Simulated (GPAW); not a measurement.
# Bands by layer and vacuum level of monolayer H-WTe2, part 4 of 5

Aim: the bands that angle-resolved photoemission would see on monolayer H-WTe2, and the vacuum level. Spin–orbit coupling is left out of the bands unless a step names it.

GPAW 26.7.0; DFT, PBEsol, PAW datasets of GPAW, plane waves, scalar-relativistic.

So far, gap on the k-mesh (eV): step 2 (the crystal that the slab is cut from) 0.942.

## (5) Maps in the surface zone

Analysers record intensity over the zone at fixed energy, so the same weights are taken on a square grid of wave vectors.

File run.py:

```python
import json
import numpy as np
from ase import Atoms
from ase.parallel import paropen
from gpaw import GPAW, PW, FermiDirac, Mixer, MixerDif, setup_paths

setup_paths.insert(0, '.')
atoms = Atoms(['Te', 'W', 'Te'],
              cell=[[3.479318, -0.0, 0.0], [-1.739659, 3.013178, 0.0], [0.0, 0.0, 18.587538]],
              scaled_positions=[[0.666667, 0.333333, 0.597547], [0.333333, 0.666667, 0.5], [0.666667, 0.333333, 0.402453]],
              pbc=(True, True, True))
params = dict(mode=PW(420),
              xc='PBEsol',
              kpts={'size': (12, 12, 1), 'gamma': True},
              occupations=FermiDirac(0.02),
              nbands=-8,
              maxiter=200,
              txt='gs.txt',
              mixer=Mixer(0.05, 8, 80))
atoms.calc = calc = GPAW(**params)
atoms.get_potential_energy()
ef = calc.get_fermi_level()
nk, ns = len(calc.get_ibz_k_points()), calc.get_number_of_spins()
out = dict(free=atoms.get_potential_energy(force_consistent=True), ef=ef, nel=calc.get_number_of_electrons(), cell=atoms.cell[:], frac=atoms.get_scaled_positions(wrap=False),
           eig=[[calc.get_eigenvalues(k, s) for k in range(nk)] for s in range(ns)], forces=atoms.get_forces(apply_constraint=False))
out['v'] = calc.get_electrostatic_potential().mean(axis=(0, 1))
kpts = [[0.300613, -0.255993, 0.0], [0.358895, -0.285135, 0.0], [0.417178, -0.314276, 0.0], [0.47546, -0.343417, 0.0], ..., [0.0, 0.0, 0.0]]  # list cut here
bands = calc.fixed_density(kpts=kpts, symmetry='off', txt='bands.txt', convergence={'bands': -2})
out['band_e'] = [[bands.get_eigenvalues(k, s) for k in range(len(kpts))] for s in range(ns)]
bands.write('bands.gpw', mode='all')
with paropen('out.json', 'w') as f:
    json.dump(out, f, default=lambda a: a.tolist())
```

Started as:

```console
gpaw-setup -f PBEsol Te > setup.log
gpaw-setup -f PBEsol W > setup.log
OMP_NUM_THREADS=1 mpirun -n 4 gpaw python run.py > run.log
```

Numbers of over 12 decimals in the logs are rounded to 6 here.

Output:

```text
__  _  _
 | _ |_)|_||  |
 |__||  | ||/\| - 26.7.0

units:  Angstrom and eV
cores:  4
OpenMP: True

Versions:

Paths:

Git-hashes:

OMP_NUM_THREADS: 1

Environment variables:
  GPAW_CPUPY:          False
  GPAW_DEBUG:          False
  GPAW_MPI_BACKEND:    cgpaw
  GPAW_MPI_OPTIONS:    None
  GPAW_NO_C_EXTENSION: False
  GPAW_NO_GPU_MPI:     False
  GPAW_TRACE:          False
  GPAW_USE_GPUS:       False

Input parameters:
  mode=PW(ecut=420.0),
  kpts=MonkhorstPack(size=(12, 12, 1), gamma=True),
  maxiter=200,
  mixer=Pulay(name='pulay', nmaxold=8, beta=0.05, weight=80, sigma=0.015, g_ss=None),
  nbands=-8,
  occupations=Occupations(name='fermi-dirac', width=0.02, fixmagmom=False),
  xc=XC(name='PBEsol')

Diagonalizing LCAO Hamiltonian
Converting LCAO to pw mode

           Te

        W

           Te

Atoms  # Å, Bohr magnetons
|   | symbol |         x |        y |         z |    initial magnetic moments |
|---|--------|-----------|----------|-----------|-----------------------------|
| 0 |     Te |  1.739661 | 1.004392 | 11.106928 | ( 0.0000,  0.0000,  0.0000) |
| 1 |      W | -0.000002 | 2.008786 |  9.293769 | ( 0.0000,  0.0000,  0.0000) |
| 2 |     Te |  1.739661 | 1.004392 |  7.480610 | ( 0.0000,  0.0000,  0.0000) |

Unit cell  # Å
| periodic |         x |         y |         z |   lengths |     angles |
|----------|-----------|-----------|-----------|-----------|------------|
|      yes |  3.479318 | -0.000000 |  0.000000 |  3.479318 |  90.000000 |
|      yes | -1.739659 |  3.013178 |  0.000000 |  3.479318 |  90.000000 |
|      yes |  0.000000 |  0.000000 | 18.587538 | 18.587538 | 119.999998 |

Number of symmetries: 2
Symmetry operations  # r_c * U_cc + t_c -> r_c
|   | kind |            matrix            |
|---|------|------------------------------|
| 0 |  E   |  1, 0, 0,  0, 1, 0,  0, 0, 1 |
| 1 |  σ   |  1, 0, 0,  0, 1, 0,  0, 0,-1 |

BZ-sampling:
  Number of BZ points: 144
  Number of IBZ points: 74

  Monkhorst-Pack size: [12, 12, 1]
  Monkhorst-Pack shift: [0.041667, 0.041667, 0.0]

K-points  # in reciprocal-cell coordinates
|     |                                coordinates |     weight |
|-----|--------------------------------------------|------------|
|   0 | ( -0.00000000,  -0.00000000,   0.00000000) | 0.00694444 |
|   1 | ( -0.00000000,   0.08333333,   0.00000000) | 0.01388889 |
|   2 | ( -0.00000000,   0.16666667,   0.00000000) | 0.01388889 |
|   3 | ( -0.00000000,   0.25000000,   0.00000000) | 0.01388889 |
|   4 | ( -0.00000000,   0.33333333,   0.00000000) | 0.01388889 |
|   5 | ( -0.00000000,   0.41666667,   0.00000000) | 0.01388889 |
|   6 | ( -0.00000000,   0.50000000,   0.00000000) | 0.00694444 |
|   7 | (  0.08333333,  -0.41666667,   0.00000000) | 0.01388889 |
|   8 | (  0.08333333,  -0.33333333,   0.00000000) | 0.01388889 |
|   9 | (  0.08333333,  -0.25000000,   0.00000000) | 0.01388889 |
| ... |                                            |            |
|  73 | (  0.50000000,   0.50000000,   0.00000000) | 0.00694444 |

Plane wave coefficients: 3827
Cutoff: 420.0 eV

Spin-components: 1 (collinear spins)
Bands:           21
Projectors:      16
Spin-degeneracy: 2
Datatype:        complex128

  Storage: CPU
  Wave functions: 93_911_328 bytes (23_477_832 per core)
  Projectors: 102_855_264 bytes (25_713_816 per core)

Parallelization:
  kpt:    4
  domain: 1
  band:   1

Density:
  Valence electrons: 26.0
  Components: 1
  Grid points: [18 18 90]
  Charge: 0.0  # |e|

Potential:
  Grid points: [18 18 90]

species:
  Te:
    name:    Tellurium
    Z:       52.0
    valence: 6
    core:    46
    charge:  0.0  # [|e|]
    compensation charges:
      type: gauss
      rc: 0.36  # [Å]
      lmax: 2
    cutoffs:
      filter: 2.09  # [Å]
      core: 3.17  # [Å]
    projectors
    | kind |    occ | energy [eV] | rcut [Å] |
    |------|--------|-------------|----------|
    |   5s |  2.000 |     -15.132 |    1.180 |
    |   5p |  4.000 |      -5.970 |    1.196 |
    |    s |        |      12.080 |    1.180 |
    |    p |        |      21.241 |    1.196 |
    |    d |        |       0.000 |    1.238 |

    Using partial waves for Te as LCAO basis

  W:
    name:    Tungsten
    Z:       74.0
    valence: 14
    core:    60
    charge:  0.0  # [|e|]
    compensation charges:
      type: gauss
      rc: 0.40  # [Å]
      lmax: 2
    cutoffs:
      filter: 2.36  # [Å]
      core: 3.02  # [Å]
    projectors
    | kind |    occ | energy [eV] | rcut [Å] |
    |------|--------|-------------|----------|
    |   5s |  2.000 |     -78.864 |    1.344 |
    |   6s |  2.000 |      -5.730 |    1.344 |
    |   5p |  6.000 |     -43.252 |    1.355 |
    |   6p |  0.000 |      -1.338 |    1.355 |
    |   5d |  4.000 |      -4.526 |    1.228 |
    |    d |        |      22.686 |    1.228 |

    Using partial waves for W as LCAO basis

Reference energy: -808066.588330  # eV

eigensolver:
  PPCG
  Converge bands: occupied
  niter=2

density mixing:
  Pulay-Mixer
  Linear mixing parameters: 0.05
  Old densities: 8
  Fourier metric: weight=80, sigma=0.015

occupation numbers:
  Fermi-Dirac:
    width: 0.0200  # eV

poisson solver:
  ecut: 3360.0  # eV

xc functional:
  name: PBEsol with 2 nearest neighbor stencil

Initialization done in: 1.470 s

convergence criteria:
- Maximum [total energy] change in last 3 cyles: 0.0005 eV / valence electron
- Maximum integral of absolute [dens]ity change: 0.0001 electrons / valence electron
- Maximum integral of absolute [eigenst]ate change: 4e-08 eV^2 / valence electron
maximum number of iterations: 200

SCF iterations
|iter     |     time |      energy | eigst |  dens |
|---------|----------|-------------|-------|-------|
|iter:   1|       0s |  -20.162523 | -0.04 |       |
|iter:   2|       3s |  -20.051306 | -1.66 | -1.18 |
|iter:   3|       6s |  -19.904787 | -2.24 | -1.23 |
|iter:   4|       9s |  -19.824478 | -2.23 | -1.34 |
|iter:   5|      12s |  -19.821073 | -2.89 | -1.65 |
|iter:   6|      15s |  -19.817017c| -3.13 | -1.84 |
|iter:   7|      18s |  -19.817370c| -3.79 | -2.47 |
|iter:   8|      21s |  -19.817073c| -3.99 | -2.61 |
|iter:   9|      24s |  -19.817051c| -5.07 | -3.27 |
|iter:  10|      27s |  -19.817051c| -5.72 | -3.53 |
|iter:  11|      30s |  -19.817052c| -6.20 | -3.82 |
|iter:  12|      33s |  -19.817052c| -6.72 | -4.30c|
|iter:  13|      35s |  -19.817052c| -7.17 | -4.43c|
|iter:  14|      38s |  -19.817052c| -7.53c| -5.05c|

Converged in 14 steps
SCF loop duration: 39.887 s (2.849 s/step)
Energy contributions relative to reference atoms: (reference = -808066.588330)

Energy contributions:
  Kinetic:          24.089870
  Coulomb:         -23.327620
  Zero:              0.075129
  External:          0.000000
  Xc:              -20.654430
  Entropy:          -0.000000
  Spinorbit:         0.000000
  ----------------------------
  Free energy:     -19.817052
  Extrapolated:    -19.817052

dipole moment: (3.114556, -1.798300, -0.000512)  # |e|*Ang

Fermi level: 0.716
Eigenvalues  # (at kpt = [-0.000, -0.000, 0.000])
| band index |      eig [eV] | occ [0-2] |
|------------|---------------|-----------|
|          0 |       -73.360 |     2.000 |
|        ... |               |           |
|          5 |       -11.825 |     2.000 |
|          6 |        -5.541 |     2.000 |
|          7 |        -1.903 |     2.000 |
|          8 |        -1.537 |     2.000 |
|          9 |        -1.537 |     2.000 |
|         10 |        -0.573 |     2.000 |
|         11 |        -0.573 |     2.000 |
|         12 |        -0.420 |     2.000 |
|         13 |         3.566 |     0.000 |
|         14 |         3.566 |     0.000 |
|         15 |         3.862 |     0.000 |
|         16 |         3.862 |     0.000 |
|         17 |         4.269 |     0.000 |
|         18 |         4.741 |     0.000 |
|         19 |         5.341 |     0.000 |
|         20 |         6.329 |     0.000 |

Gap: 1.252 eV
Transition (v -> c):
  (s=0, k=52, n=12, [0.33, 0.33, 0.00]) -> (s=0, k=52, n=13, [0.33, 0.33, 0.00])
No difference between direct/indirect transitions

Forces  # eV/Ang
|        x |        y |        z |
|----------|----------|----------|
| -0.00003 |  0.00002 | -0.01101 |  # Te   0
|  0.00006 | -0.00003 |  0.00000 |  # W    1
| -0.00003 |  0.00002 |  0.01101 |  # Te   2

Force computation time: 0.185  # s

timing:  # [seconds]
  Total:  143.563  # ━━━━━━━━━━━━━━━━━━━━━━━━━━━━━━━━━━━━━━━━━━━━━━━━━━━━━━━━
  Init:     1.028  # ╸
  SCF:     39.887  # ━━━━━━━━━━━━━━━╸
  Forces:   0.185  #

Max RSS: 343.684  # MiB
```

Elapsed: 2.4 min, on 4 MPI ranks of Arm Neoverse V1, shared host.

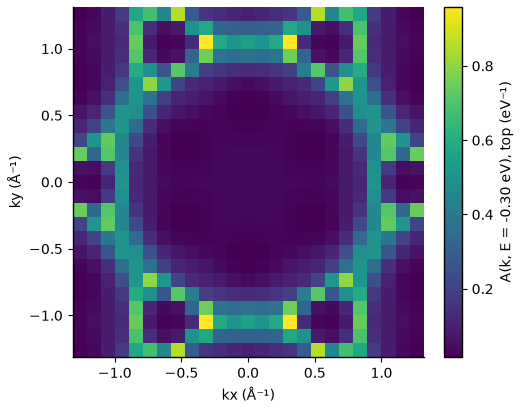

A(k, E = -0.30 eV), top over kx and ky. Zero: valence-band maximum; centre [0, 0, 0]; axes [1, 0, 0], [0, 1, 0].

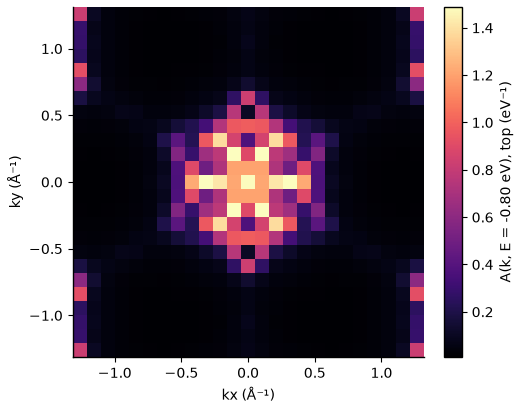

A(k, E = -0.80 eV), top over kx and ky. Zero: valence-band maximum; centre [0, 0, 0]; axes [1, 0, 0], [0, 1, 0].

Levels are drawn here with a half width of 0.05 eV, so heights of A(k,E) don't compare between steps with other widths.

In the map at -0.30 eV the intensity peaks 1.10 Å⁻¹ from the map's centre (the map runs past the first zone), and 28 % of the points pass 30 % of that peak; the grid step of 0.11 Å⁻¹ is coarse against sharp contours.

[end of part 4 of 5]

[Logs are printed without paths, hosts, clocks, repeated set-up lines and the standing remarks that a program may print on its own settings, such as how far it seeks lower states.]

[Hosts, paths, dates, database ids (printed as entryN), source tags and the programs' standing remarks are cut or masked in the printed files.]

[Maps of the electrostatic potential energy from the unnamed code leave out the sawtooth potential of an applied field or a dipole correction, so their vacuum need not be flat; work functions include it.]
